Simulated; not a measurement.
# C2H7BN radical: one molecule under many settings, part 2 of 2

Gaussian basis; the settings change from run to run. The steps go on from the part before.

## Step 6: SVWN5/def2-SVPD

This run has restricted open-shell orbitals, finite nuclei.

Input file in.yaml:

```yaml
crystal:
  periodic: [false, false, false]
  atoms:
    - {symbol: C, position_ang: [-0.453801, 1.493111, -0.336522]}
    - {symbol: B, position_ang: [0.050252, 0.049457, -0.154214]}
    - {symbol: C, position_ang: [-0.204881, -0.752454, 1.180904]}
    - {symbol: N, position_ang: [0.753890, -0.551404, -1.211637]}
    - {symbol: H, position_ang: [-0.292145, 2.072453, -1.243136]}
    - {symbol: H, position_ang: [-1.005235, 2.025257, 0.433130]}
    - {symbol: H, position_ang: [-1.276322, -0.813099, 1.399078]}
    - {symbol: H, position_ang: [0.245044, -0.233555, 2.034162]}
    - {symbol: H, position_ang: [0.189450, -1.772153, 1.168578]}
    - {symbol: H, position_ang: [1.113245, -1.489314, -1.167866]}
    - {symbol: H, position_ang: [0.945801, -0.085299, -2.081876]}
basis:
  gaussian: {orbitals: def2-SVPD, nuclear_model: gaussian}
magnetization: {spin_polarized: false, initial_magnetization: 1}
hamiltonian: {xc: {name: SVWN5}}
output: {forces: true}
```

The run is started by

```sh
> dft run in.yaml --threads 4 --pin off --events-out ev --progress --plain --max-ram 10444MiB
```

Log, cut to the lines that bear on the results:

```text
Functional definition: SVWN5
  name "SVWN5"
  cite "Dirac, Proc. Camb. Phil. Soc. 26, 376 (1930) doi:10.1017/S0305004100016108"
  cite "Slater, Phys. Rev. 81, 385 (1951) doi:10.1103/PhysRev.81.385"
  cite "Vosko, Wilk & Nusair, Can. J. Phys. 58, 1200 (1980) doi:10.1139/p80-159"
[...]
1120 factors; their error is unknown
[...]
mean field -4310.90841900 eV, -158.4229623595 hartree, gradient 2.0e-5 eV, S^2 0.750000; 2 other end points of the search recorded, 0 dependent functions left out
[...]
reference -4310.90846013 eV, -158.4229638712 hartree; 16, 15 occupied and 120, 121 virtual orbitals, 1120 factors
Total energy: -4310.90846013 eV, -158.4229638712 hartree
Atom 0 at    -0.453801     1.493111    -0.336522 Å, force     0.316619    -0.845383     0.059060 eV/Å
Atom 1 at     0.050252     0.049457    -0.154214 Å, force    -0.203955     0.235398     0.253141 eV/Å
Atom 2 at    -0.204881    -0.752454     1.180904 Å, force     0.164114     0.286545    -0.649619 eV/Å
Atom 3 at     0.753890    -0.551404    -1.211637 Å, force    -0.315007     0.267963     0.473213 eV/Å
Atom 4 at    -0.292145     2.072453    -1.243136 Å, force     0.094347     0.310847    -0.504453 eV/Å
Atom 5 at    -1.005235     2.025257     0.433130 Å, force    -0.307872     0.290133     0.436873 eV/Å
Atom 6 at    -1.276322    -0.813099     1.399078 Å, force    -0.520400    -0.003589     0.098925 eV/Å
Atom 7 at     0.245044    -0.233555     2.034162 Å, force     0.205800     0.272592     0.402319 eV/Å
Atom 8 at     0.189450    -1.772153     1.168578 Å, force     0.202516    -0.503254    -0.021559 eV/Å
Atom 9 at     1.113245    -1.489314    -1.167866 Å, force     0.245301    -0.670914     0.057803 eV/Å
Atom 10 at     0.945801    -0.085299    -2.081876 Å, force     0.118537     0.359661    -0.605703 eV/Å
Dipole moment:     0.143817    -0.101089    -0.233856 e Å
```

Wall time 1.6 s (4 threads of Arm Neoverse V1, shared host).

Largest force 0.905 eV/Å, dipole 1.41 D.

## Step 7: PBE/ANO-RCC-VTZP

Options: charge -1, multiplicity 1, D3(BJ) dispersion.

Edit in.yaml of step 6 so:

```diff
@@ -15,5 +15,5 @@
 basis:
-  gaussian: {orbitals: def2-SVPD, nuclear_model: gaussian}
-magnetization: {spin_polarized: false, initial_magnetization: 1}
-hamiltonian: {xc: {name: SVWN5}}
+  gaussian: {orbitals: ANO-RCC-VTZP}
+total_charge: -1
+hamiltonian: {xc: {name: PBE}, dispersion: d3bj}
 output: {forces: true}
```

Launched as before.

Log, cut to the lines that bear on the results:

```text
Functional definition: PBE
  name "PBE"
  cite "Perdew, Burke & Ernzerhof, Phys. Rev. Lett. 77, 3865 (1996) doi:10.1103/PhysRevLett.77.3865"
  parent pbe
[...]
1340 factors; their error is unknown
[...]
mean field -4352.65390788 eV, -159.9570807797 hartree, gradient 1.9e-5 eV, S^2 0.000000; 2 other end points of the search recorded, 0 dependent functions left out
[...]
reference -4352.65398654 eV, -159.9570836705 hartree; 16, 16 occupied and 202, 202 virtual orbitals, 1340 factors
Total energy: -4352.83624934 eV, -159.9637817050 hartree
Relativity: scalar
Atom 0 at    -0.453801     1.493111    -0.336522 Å, force     0.506957    -1.819263     0.516215 eV/Å
Atom 1 at     0.050252     0.049457    -0.154214 Å, force    -1.584522     3.604838     0.270963 eV/Å
Atom 2 at    -0.204881    -0.752454     1.180904 Å, force    -0.079467    -0.194328     0.406377 eV/Å
Atom 3 at     0.753890    -0.551404    -1.211637 Å, force     1.033486    -1.377074    -1.089749 eV/Å
Atom 4 at    -0.292145     2.072453    -1.243136 Å, force     0.070094     0.231673    -0.373434 eV/Å
Atom 5 at    -1.005235     2.025257     0.433130 Å, force    -0.219790     0.235505     0.286531 eV/Å
Atom 6 at    -1.276322    -0.813099     1.399078 Å, force    -0.205832    -0.077860     0.022925 eV/Å
Atom 7 at     0.245044    -0.233555     2.034162 Å, force     0.135793     0.045492     0.172664 eV/Å
Atom 8 at     0.189450    -1.772153     1.168578 Å, force     0.141392    -0.449503     0.064055 eV/Å
Atom 9 at     1.113245    -1.489314    -1.167866 Å, force     0.181584    -0.353000    -0.087998 eV/Å
Atom 10 at     0.945801    -0.085299    -2.081876 Å, force     0.020305     0.153520    -0.188549 eV/Å
Dipole moment:     0.364334    -0.791742    -0.098685 e Å
```

It took 4.9 s on 4 threads of Arm Neoverse V1, shared host.

Largest force 3.947 eV/Å.

## Step 8: CAM-B3LYP/aug-cc-pVTZ

Set apart from the defaults: D3(BJ) with three-body dispersion.

Edit in.yaml of step 7 so:

```diff
@@ -15,5 +15,5 @@
 basis:
-  gaussian: {orbitals: ANO-RCC-VTZP}
-total_charge: -1
-hamiltonian: {xc: {name: PBE}, dispersion: d3bj}
+  gaussian: {orbitals: aug-cc-pVTZ}
+magnetization: {spin_polarized: true, initial_magnetization: 1}
+hamiltonian: {xc: {name: CAM-B3LYP}, dispersion: d3bjatm}
 output: {forces: true}
```

Same command.

Log, cut to the lines that bear on the results:

```text
Functional definition: CAM-B3LYP
  name "CAM-B3LYP"
  cite "Yanai, Tew & Handy, Chem. Phys. Lett. 393, 51 (2004) doi:10.1016/j.cplett.2004.06.011"
  cite "Iikura, Tsuneda, Yanai & Hirao, J. Chem. Phys. 115, 3540 (2001) doi:10.1063/1.1383587"
  cite "Becke, Phys. Rev. A 38, 3098 (1988) doi:10.1103/PhysRevA.38.3098"
  cite "Lee, Yang & Parr, Phys. Rev. B 37, 785 (1988) doi:10.1103/PhysRevB.37.785"
  cite "Vosko, Wilk & Nusair, Can. J. Phys. 58, 1200 (1980) doi:10.1139/p80-159"
[...]
  # Exact exchange under (alpha + beta erf(omega r))/r, Becke's under what is left of 1/r.
[...]
1282 factors; their error is unknown
585 factors; integrals over basis functions are off by at most 3.1e-5 eV
[...]
mean field -4353.98792615 eV, -160.0061050471 hartree, gradient 5.1e-5 eV, S^2 0.754678; 0 other end points of the search recorded, 0 dependent functions left out
[...]
Atom 1 at     0.050252     0.049457    -0.154214 Å, force    -0.017284     0.021983     0.020615 eV/Å
Atom 2 at    -0.204881    -0.752454     1.180904 Å, force    -0.022521    -0.015683     0.067378 eV/Å
Atom 3 at     0.753890    -0.551404    -1.211637 Å, force     0.017824    -0.016353    -0.027184 eV/Å
Atom 4 at    -0.292145     2.072453    -1.243136 Å, force    -0.013045    -0.065628     0.090760 eV/Å
Atom 5 at    -1.005235     2.025257     0.433130 Å, force     0.056131    -0.055033    -0.077019 eV/Å
Atom 6 at    -1.276322    -0.813099     1.399078 Å, force     0.094717     0.003007    -0.021335 eV/Å
Atom 7 at     0.245044    -0.233555     2.034162 Å, force    -0.038248    -0.046994    -0.075894 eV/Å
Atom 8 at     0.189450    -1.772153     1.168578 Å, force    -0.030325     0.088413    -0.005711 eV/Å
Atom 9 at     1.113245    -1.489314    -1.167866 Å, force    -0.013451     0.035707    -0.001799 eV/Å
Atom 10 at     0.945801    -0.085299    -2.081876 Å, force    -0.007557    -0.017586     0.032195 eV/Å
Dipole moment:     0.121513    -0.074195    -0.208213 e Å
```

Run time: 13 s. Hardware: 4 threads of Arm Neoverse V1, shared host; peak memory 1.6 GiB.

Largest force 0.113 eV/Å, dipole 1.21 D, ⟨S²⟩ 0.755.

## Step 9: r2SCAN0/cc-pVDZ

Set apart from the defaults: charge +1, multiplicity 1, D3(BJ) with three-body dispersion, high accuracy.

Edit in.yaml of step 8 so:

```diff
@@ -15,5 +15,5 @@
 basis:
-  gaussian: {orbitals: aug-cc-pVTZ}
-magnetization: {spin_polarized: true, initial_magnetization: 1}
-hamiltonian: {xc: {name: CAM-B3LYP}, dispersion: d3bjatm}
-output: {forces: true}
+  gaussian: {orbitals: cc-pVDZ}
+total_charge: 1
+hamiltonian: {xc: {name: r2SCAN0}, dispersion: d3bjatm}
+accuracy: high
```

Same command.

Log, cut to the lines that bear on the results:

```text
Functional definition: r2SCAN0
  name "r2SCAN0"
  cite "Bursch, Neugebauer, Ehlert & Grimme, J. Chem. Phys. 156, 134105 (2022) doi:10.1063/5.0086040"
  cite "Furness, Kaplan, Ning, Perdew & Sun, J. Phys. Chem. Lett. 11, 8208 (2020) doi:10.1021/acs.jpclett.0c02405"
  cite "Furness, Kaplan, Ning, Perdew & Sun, J. Phys. Chem. Lett. 11, 9248 (2020) doi:10.1021/acs.jpclett.0c03077"
  parent r2scan
[...]
2213 factors; integrals over basis functions are off by at most 3.1e-9 eV
[...]
mean field -4343.01703705 eV, -159.6029323089 hartree, gradient 8.9e-8 eV, S^2 0.000000; 0 other end points of the search recorded, 0 dependent functions left out
reference -4343.01703765 eV, -159.6029323311 hartree; 15, 15 occupied and 76, 76 virtual orbitals, 2213 factors
Total energy: -4343.07378221 eV, -159.6050176550 hartree
```

Wall time 3.7 s (4 threads of Arm Neoverse V1, shared host).

## Step 10: PBE0-DH/def2-TZVPD

Set apart from the defaults: atoms shaken by 0.15 Å.

Input file in.yaml:

```yaml
crystal:
  periodic: [false, false, false]
  atoms:
    - {symbol: C, position_ang: [-0.335806, 1.536516, -0.482639]}
    - {symbol: B, position_ang: [0.225372, 0.098699, -0.087625]}
    - {symbol: C, position_ang: [-0.406168, -0.782264, 1.378847]}
    - {symbol: N, position_ang: [0.774307, -0.536015, -1.031927]}
    - {symbol: H, position_ang: [-0.249824, 1.887120, -1.241642]}
    - {symbol: H, position_ang: [-1.333871, 1.797778, 0.249258]}
    - {symbol: H, position_ang: [-1.404954, -0.805541, 1.589921]}
    - {symbol: H, position_ang: [0.106040, -0.033758, 1.955185]}
    - {symbol: H, position_ang: [0.164641, -1.939548, 1.321705]}
    - {symbol: H, position_ang: [1.050226, -1.691785, -1.174343]}
    - {symbol: H, position_ang: [1.066556, -0.189125, -1.917388]}
basis:
  gaussian: {orbitals: def2-TZVPD}
magnetization: {spin_polarized: true, initial_magnetization: 1}
hamiltonian: {xc: {name: PBE0-DH}}
output: {forces: true}
```

Launched as before.

Log, cut to the lines that bear on the results:

```text
Functional definition: PBE0-DH
  name "PBE0-DH"
  cite "Brémond & Adamo, J. Chem. Phys. 135, 024106 (2011) doi:10.1063/1.3604569"
  cite "Perdew, Burke & Ernzerhof, Phys. Rev. Lett. 77, 3865 (1996) doi:10.1103/PhysRevLett.77.3865"
[...]
1469 factors; integrals over basis functions are off by at most 1.0e-3 eV
[...]
mean field -4343.33332806 eV, -159.6145557892 hartree, gradient 8.0e-6 eV, S^2 0.757879; 0 other end points of the search recorded, 0 dependent functions left out
4 core orbitals not correlated: weight in the atoms' cores, before any rotation towards them, 1.000 or more for the frozen orbitals, at most 0.000 for the correlated occupied ones
reference -4343.33335168 eV, -159.6145566571 hartree; 12, 11 occupied and 195, 196 virtual orbitals, 1469 factors
second order -21.09563777 eV of doubles, -0.00000000 eV of singles
[...]
Atom 1 at     0.225372     0.098699    -0.087625 Å, force    -6.322244     2.382307     5.937207 eV/Å
Atom 2 at    -0.406168    -0.782264     1.378847 Å, force     6.145975    -1.186671    -4.052009 eV/Å
Atom 3 at     0.774307    -0.536015    -1.031927 Å, force     5.262090    -9.166009    -6.508583 eV/Å
Atom 4 at    -0.249824     1.887120    -1.241642 Å, force     1.727855     7.992921   -16.275742 eV/Å
Atom 5 at    -1.333871     1.797778     0.249258 Å, force     3.083441    -0.236635    -2.536932 eV/Å
Atom 6 at    -1.404954    -0.805541     1.589921 Å, force    -2.553891    -0.128362     0.172722 eV/Å
Atom 7 at     0.106040    -0.033758     1.955185 Å, force     0.317900    -0.448551     1.615500 eV/Å
Atom 8 at     0.164641    -1.939548     1.321705 Å, force    -1.845279     3.711273     0.686699 eV/Å
Atom 9 at     1.050226    -1.691785    -1.174343 Å, force    -1.340903     4.549252     1.441386 eV/Å
Atom 10 at     1.066556    -0.189125    -1.917388 Å, force     0.043372     0.873385    -0.270288 eV/Å
Dipole moment:     0.206434    -0.153590    -0.450455 e Å
```

It took 19 s on 4 threads of Arm Neoverse V1, shared host; peak memory 1.1 GiB.

Largest force 21.947 eV/Å, dipole 2.49 D, ⟨S²⟩ 0.758.

## Step 11: All runs side by side

| level | charge | multiplicity | geometry | functions | energy (eV) | time |
| --- | --- | --- | --- | --- | --- | --- |
| wB97X-V/def2-mTZVPP | 0 | 2 | shaken | 116 | -4353.684 | 2.7 s |
| HSE06/aug-pcseg-2 | 0 | 4 | shaken | 345 | -4343.737 | 44 s |
| CAM-B3LYP/cc-pVDZ | 0 | 2 | shaken | 91 | -4351.990 | 3.3 s |
| r2SCANh/pcseg-2 | 1 | 1 | relaxed | 218 | -4344.649 | 3.1 s |
| SVWN5/def2-SVPD | 0 | 2 | relaxed | 136 | -4310.908 | 1.6 s |
| PBE/ANO-RCC-VTZP | -1 | 1 | relaxed | 218 | -4352.836 | 4.9 s |
| CAM-B3LYP/aug-cc-pVTZ | 0 | 2 | relaxed | 345 | -4354.122 | 13 s |
| r2SCAN0/cc-pVDZ | 1 | 1 | relaxed | 91 | -4343.074 | 3.7 s |
| PBE0-DH/def2-TZVPD | 0 | 2 | shaken | 211 | -4345.970 | 19 s |

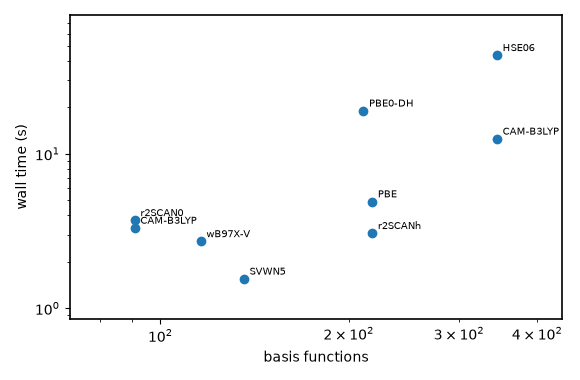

Wall time against the number of basis functions (shared host).

## Step 12: What came out

This closing draws on all 2 parts.

```
                                         quantity                    value
                                             runs                        9
                                         quickest   SVWN5/def2-SVPD, 1.6 s
                                          slowest  HSE06/aug-pcseg-2, 44 s
spread of total energies, same state and geometry                  43.2 eV
                  dipole, same state and geometry           1.21 to 1.41 D
```

**Reading.** Run time spans a factor of 28, from SVWN5/def2-SVPD to HSE06/aug-pcseg-2. The jobs differ in tasks and options as well as level. Total energies at one charge and spin differ by 43 eV between levels, so only differences within one level mean anything. At the PBE0-D4/def2-TZVP geometry and in the same state, runs without warnings or point charges leave forces up to 0.90 eV/Å (SVWN5/def2-SVPD), against 21.9 eV/Å where the atoms were moved.
